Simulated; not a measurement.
# LiMg+ (triplet): PBE, r2SCAN, PBE0, B3LYP, wB97M-V, B2PLYP, RPA-PBE over vertical gaps between states, cc-pVQZ

How well do these functionals follow the top wave-function level for LiMg+ (triplet) over vertical gaps between states?

Method: cc-pVQZ, all electrons in the functionals, frozen cores in the correlation of double hybrids and RPA; program: unnamed code, Gaussian basis.

Plan: PBE, r2SCAN, PBE0, B3LYP, wB97M-V, B2PLYP, RPA-PBE, at charge 1, triplet; charge 1, singlet.

10 further runs of the same task are left out: 3 for a known fault of the program, 1 that didn't finish, 6 set aside as unsound or not needed.

### 1 What is computed

The geometry is a PBE0/def2-TZVP stationary point (not a proven minimum).

2 atoms, charge 1, spin multiplicity 3.

Atoms are counted from 1 here; the program's logs count them from 0.

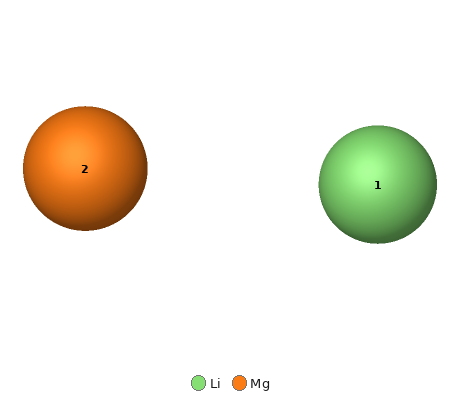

The geometry (lithium green, magnesium orange); atoms are numbered from 1 in the order of the file.

Coordinates:

```
atom   x (Å)   y (Å)   z (Å)
 Li1  0.0000  0.0000  0.0000
 Mg2  0.0000  0.0000  3.7061
```

No dispersion term is added; wB97M-V holds VV10 nonlocal correlation. B3LYP takes the VWN-RPA correlation.

The geometry shown and the zero of energy belong to the point charge 1, triplet. The yardstick, UCCSD(T), and other wave-function levels (R restricted, U unrestricted, valence and pair active spaces) come from earlier runs.

### 2 PBE, charge 1, triplet

The input, in.yaml:

```yaml
crystal:
  periodic: [false, false, false]
  atoms:
    - {symbol: Li, position_ang: [0.000000, 0.000000, 0.000000]}
    - {symbol: Mg, position_ang: [0.000000, 0.000000, 3.706100]}
basis:
  gaussian: {orbitals: cc-pVQZ}
total_charge: 1
magnetization: {spin_polarized: true, initial_magnetization: 2}
hamiltonian: {xc: {name: PBE}}
output: {orbitals: {seedname: orbitals}}
```

Run with:

```console
> dft run in.yaml --threads 1 --pin off --events-out ev --progress --plain --max-ram 2393MiB
```

The log of the run:

```text
Functional definition: PBE
  name "PBE"
  cite "Perdew, Burke & Ernzerhof, Phys. Rev. Lett. 77, 3865 (1996) doi:10.1103/PhysRevLett.77.3865"
  parent pbe
  parameter kappa = 0.804
  parameter beta = 0.06672455060314922
  exchange = pbe_x(kappa = kappa, mu = beta*pi^2/3)
  correlation = pbe_c(beta = beta)
466 factors; their error is unknown
mean field evaluation 1: about -5637.2798 eV, gradient 2.0e0 eV
mean field evaluation 2: about -5637.3138 eV, gradient 4.9e-1 eV
mean field evaluation 4: about -5637.3186 eV, gradient 4.3e-2 eV
mean field evaluation 8: about -5637.2961 eV, gradient 7.8e-4 eV
mean field evaluation 16: about -5635.9909 eV, gradient 2.0e0 eV
mean field -5637.29606846 eV, -207.1668094195 hartree, gradient 1.1e-5 eV, S^2 2.000030; 0 other end points of the search recorded, 0 dependent functions left out
reference -5637.29612766 eV, -207.1668115949 hartree; 8, 6 occupied and 106, 108 virtual orbitals, 466 factors
Total energy: -5637.29612766 eV, -207.1668115949 hartree
```

Run time: 3 s. Hardware: 1 thread of Arm Neoverse V2, shared host.

From the report: ⟨S²⟩ of the determinant 2.000 (pure triplet: 2.00).

### 3 PBE, charge 1, singlet

in.yaml: that of step 2 with these lines changed.

```diff
@@ -8,3 +8,3 @@
 total_charge: 1
-magnetization: {spin_polarized: true, initial_magnetization: 2}
+magnetization: {spin_polarized: true, initial_magnetization: 0}
 hamiltonian: {xc: {name: PBE}}
```

The command is unchanged.

The log of the run:

```text
Functional definition: PBE
  name "PBE"
  cite "Perdew, Burke & Ernzerhof, Phys. Rev. Lett. 77, 3865 (1996) doi:10.1103/PhysRevLett.77.3865"
  parent pbe
  parameter kappa = 0.804
  parameter beta = 0.06672455060314922
  exchange = pbe_x(kappa = kappa, mu = beta*pi^2/3)
  correlation = pbe_c(beta = beta)
466 factors; their error is unknown
mean field evaluation 1: about -5638.8346 eV, gradient 3.4e0 eV
mean field evaluation 2: about -5638.9086 eV, gradient 2.8e0 eV
mean field evaluation 4: about -5639.0644 eV, gradient 2.6e-1 eV
mean field evaluation 8: about -5639.0435 eV, gradient 9.1e-4 eV
mean field -5639.04354206 eV, -207.2310278898 hartree, gradient 2.2e-5 eV, S^2 0.000000; 1 other end points of the search recorded, 0 dependent functions left out
reference -5639.04358996 eV, -207.2310296498 hartree; 7, 7 occupied and 107, 107 virtual orbitals, 466 factors
Total energy: -5639.04358996 eV, -207.2310296498 hartree
```

It took 2.8 s on 1 thread of Arm Neoverse V2, shared host.

From the report: ⟨S²⟩ of the determinant 0.000 (pure singlet: 0.00).

From charge 1, triplet: -1.747 eV.

### 4 r2SCAN, charge 1, triplet

The input, in.yaml:

```yaml
crystal:
  periodic: [false, false, false]
  atoms:
    - {symbol: Li, position_ang: [0.000000, 0.000000, 0.000000]}
    - {symbol: Mg, position_ang: [0.000000, 0.000000, 3.706100]}
basis:
  gaussian: {orbitals: cc-pVQZ}
total_charge: 1
magnetization: {spin_polarized: true, initial_magnetization: 2}
hamiltonian: {xc: {name: r2SCAN}}
output: {forces: true}
```

Launched as before.

The log of the run, shortened:

```text
Functional definition: r2SCAN
  name "r2SCAN"
  cite "Furness, Kaplan, Ning, Perdew & Sun, J. Phys. Chem. Lett. 11, 8208 (2020) doi:10.1021/acs.jpclett.0c02405"
  cite "Furness, Kaplan, Ning, Perdew & Sun, J. Phys. Chem. Lett. 11, 9248 (2020) doi:10.1021/acs.jpclett.0c03077"
  parent r2scan
[...]
466 factors; their error is unknown
[...]
mean field -5640.58941417 eV, -207.2878376418 hartree, gradient 4.0e-5 eV, S^2 2.000085; 2 other end points of the search recorded, 0 dependent functions left out
[...]
reference -5640.58943696 eV, -207.2878384793 hartree; 8, 6 occupied and 106, 108 virtual orbitals, 466 factors
Total energy: -5640.58943696 eV, -207.2878384793 hartree
Atom 0 at     0.000000     0.000000     0.000000 Å, force    -0.000000    -0.000000     0.056434 eV/Å
Atom 1 at     0.000000     0.000000     3.706100 Å, force     0.000000     0.000000    -0.056434 eV/Å
Dipole moment:    -0.000000    -0.000000    -1.402934 e Å
```

Wall time 6.5 s (1 thread of Arm Neoverse V2, shared host).

From the report: ⟨S²⟩ of the determinant 2.000 (pure triplet: 2.00).

### 5 r2SCAN, charge 1, singlet

in.yaml: that of step 4 with these lines changed.

```diff
@@ -8,3 +8,3 @@
 total_charge: 1
-magnetization: {spin_polarized: true, initial_magnetization: 2}
+magnetization: {spin_polarized: true, initial_magnetization: 0}
 hamiltonian: {xc: {name: r2SCAN}}
```

Launched as before.

The log of the run, shortened:

```text
Functional definition: r2SCAN
  name "r2SCAN"
  cite "Furness, Kaplan, Ning, Perdew & Sun, J. Phys. Chem. Lett. 11, 8208 (2020) doi:10.1021/acs.jpclett.0c02405"
  cite "Furness, Kaplan, Ning, Perdew & Sun, J. Phys. Chem. Lett. 11, 9248 (2020) doi:10.1021/acs.jpclett.0c03077"
  parent r2scan
[...]
466 factors; their error is unknown
[...]
mean field -5642.11545347 eV, -207.3439185517 hartree, gradient 6.8e-6 eV, S^2 0.000000; 2 other end points of the search recorded, 0 dependent functions left out
[...]
reference -5642.11547964 eV, -207.3439195134 hartree; 7, 7 occupied and 107, 107 virtual orbitals, 466 factors
Total energy: -5642.11547964 eV, -207.3439195134 hartree
Atom 0 at     0.000000     0.000000     0.000000 Å, force    -0.000000     0.000000     0.367330 eV/Å
Atom 1 at     0.000000     0.000000     3.706100 Å, force     0.000000    -0.000000    -0.367330 eV/Å
Dipole moment:    -0.000000    -0.000000    -1.905524 e Å
```

Run time: 11 s. Hardware: 1 thread of Arm Neoverse V2, shared host.

From the report: ⟨S²⟩ of the determinant 0.000 (pure singlet: 0.00).

From charge 1, triplet: -1.526 eV.

### 6 PBE0, charge 1, triplet

The input, in.yaml:

```yaml
crystal:
  periodic: [false, false, false]
  atoms:
    - {symbol: Li, position_ang: [0.000000, 0.000000, 0.000000]}
    - {symbol: Mg, position_ang: [0.000000, 0.000000, 3.706100]}
basis:
  gaussian: {orbitals: cc-pVQZ}
total_charge: 1
magnetization: {spin_polarized: true, initial_magnetization: 2}
hamiltonian: {xc: {name: PBE0}}
output: {forces: true, orbitals: {seedname: orbitals}}
```

Launched as before.

The log of the run, shortened:

```text
Functional definition: PBE0
  name "PBE0"
  cite "Adamo & Barone, J. Chem. Phys. 110, 6158 (1999) doi:10.1063/1.478522"
  cite "Perdew, Burke & Ernzerhof, Phys. Rev. Lett. 77, 3865 (1996) doi:10.1103/PhysRevLett.77.3865"
  parent pbe
[...]
478 factors; their error is unknown
[...]
mean field -5637.99905228 eV, -207.1926435983 hartree, gradient 1.3e-5 eV, S^2 2.000025; 1 other end points of the search recorded, 0 dependent functions left out
[...]
reference -5637.99909647 eV, -207.1926452222 hartree; 8, 6 occupied and 106, 108 virtual orbitals, 478 factors
Total energy: -5637.99909647 eV, -207.1926452222 hartree
Atom 0 at     0.000000     0.000000     0.000000 Å, force     0.000000    -0.000000     0.062947 eV/Å
Atom 1 at     0.000000     0.000000     3.706100 Å, force    -0.000000    -0.000000    -0.062947 eV/Å
Dipole moment:    -0.000000    -0.000000    -1.361943 e Å
```

Wall time 3.3 s (1 thread of Arm Neoverse V2, shared host).

From the report: ⟨S²⟩ of the determinant 2.000 (pure triplet: 2.00).

### 7 PBE0, charge 1, singlet

in.yaml: that of step 6 with these lines changed.

```diff
@@ -8,3 +8,3 @@
 total_charge: 1
-magnetization: {spin_polarized: true, initial_magnetization: 2}
+magnetization: {spin_polarized: true, initial_magnetization: 0}
 hamiltonian: {xc: {name: PBE0}}
```

The command is unchanged.

The log of the run, shortened:

```text
Functional definition: PBE0
  name "PBE0"
  cite "Adamo & Barone, J. Chem. Phys. 110, 6158 (1999) doi:10.1063/1.478522"
  cite "Perdew, Burke & Ernzerhof, Phys. Rev. Lett. 77, 3865 (1996) doi:10.1103/PhysRevLett.77.3865"
  parent pbe
[...]
478 factors; their error is unknown
[...]
mean field -5639.66960546 eV, -207.2540352952 hartree, gradient 3.8e-6 eV, S^2 0.000000; 1 other end points of the search recorded, 0 dependent functions left out
[...]
reference -5639.66964103 eV, -207.2540366026 hartree; 7, 7 occupied and 107, 107 virtual orbitals, 478 factors
Total energy: -5639.66964103 eV, -207.2540366026 hartree
Atom 0 at     0.000000     0.000000     0.000000 Å, force     0.000000    -0.000000     0.404986 eV/Å
Atom 1 at     0.000000     0.000000     3.706100 Å, force     0.000000     0.000000    -0.404986 eV/Å
Dipole moment:    -0.000000    -0.000000    -1.859260 e Å
```

It took 3.5 s on 1 thread of Arm Neoverse V2, shared host.

From the report: ⟨S²⟩ of the determinant 0.000 (pure singlet: 0.00).

From charge 1, triplet: -1.671 eV.

### 8 B3LYP, charge 1, triplet

The input, in.yaml:

```yaml
crystal:
  periodic: [false, false, false]
  atoms:
    - {symbol: Li, position_ang: [0.000000, 0.000000, 0.000000]}
    - {symbol: Mg, position_ang: [0.000000, 0.000000, 3.706100]}
basis:
  gaussian: {orbitals: cc-pVQZ}
total_charge: 1
magnetization: {spin_polarized: true, initial_magnetization: 2}
hamiltonian: {xc: {name: B3LYP}}
```

The command is unchanged.

The log of the run, shortened:

```text
Functional definition: B3LYP
  name "B3LYP"
  cite "Stephens, Devlin, Chabalowski & Frisch, J. Phys. Chem. 98, 11623 (1994) doi:10.1021/j100096a001"
  cite "Becke, Phys. Rev. A 38, 3098 (1988) doi:10.1103/PhysRevA.38.3098"
  cite "Lee, Yang & Parr, Phys. Rev. B 37, 785 (1988) doi:10.1103/PhysRevB.37.785"
  cite "Vosko, Wilk & Nusair, Can. J. Phys. 58, 1200 (1980) doi:10.1139/p80-159"
[...]
466 factors; their error is unknown
[...]
mean field -5641.98362428 eV, -207.3390739186 hartree, gradient 2.1e-5 eV, S^2 2.000013; 1 other end points of the search recorded, 0 dependent functions left out
reference -5641.98388983 eV, -207.3390836772 hartree; 8, 6 occupied and 106, 108 virtual orbitals, 466 factors
Total energy: -5641.98388983 eV, -207.3390836772 hartree
```

Wall time 3.2 s (1 thread of Arm Neoverse V2, shared host).

From the report: ⟨S²⟩ of the determinant 2.000 (pure triplet: 2.00).

### 9 B3LYP, charge 1, singlet

in.yaml: that of step 8 with these lines changed.

```diff
@@ -8,3 +8,3 @@
 total_charge: 1
-magnetization: {spin_polarized: true, initial_magnetization: 2}
+magnetization: {spin_polarized: true, initial_magnetization: 0}
 hamiltonian: {xc: {name: B3LYP}}
```

The command is unchanged.

The log of the run:

```text
Functional definition: B3LYP
  name "B3LYP"
  cite "Stephens, Devlin, Chabalowski & Frisch, J. Phys. Chem. 98, 11623 (1994) doi:10.1021/j100096a001"
  cite "Becke, Phys. Rev. A 38, 3098 (1988) doi:10.1103/PhysRevA.38.3098"
  cite "Lee, Yang & Parr, Phys. Rev. B 37, 785 (1988) doi:10.1103/PhysRevB.37.785"
  cite "Vosko, Wilk & Nusair, Can. J. Phys. 58, 1200 (1980) doi:10.1139/p80-159"
  parameter a0 = 0.2
  parameter ax = 0.72
  parameter ac = 0.81
  exchange = (1 - a0 - ax)*slater_x + ax*b88_x + a0*exact_x
  correlation = (1 - ac)*vwn_rpa_c + ac*lyp_c
466 factors; their error is unknown
mean field evaluation 1: about -5643.6364 eV, gradient 3.1e0 eV
mean field evaluation 2: about -5643.7898 eV, gradient 1.9e0 eV
mean field evaluation 4: about -5643.8416 eV, gradient 8.5e-2 eV
mean field evaluation 8: about -5643.8578 eV, gradient 6.2e-4 eV
mean field -5643.85783016 eV, -207.4079497140 hartree, gradient 1.4e-5 eV, S^2 0.000000; 1 other end points of the search recorded, 0 dependent functions left out
reference -5643.85804864 eV, -207.4079577430 hartree; 7, 7 occupied and 107, 107 virtual orbitals, 466 factors
Total energy: -5643.85804864 eV, -207.4079577430 hartree
```

It took 4.9 s on 1 thread of Arm Neoverse V2, shared host.

From the report: ⟨S²⟩ of the determinant 0.000 (pure singlet: 0.00).

From charge 1, triplet: -1.874 eV.

(Part 1 of 2 ends here.)
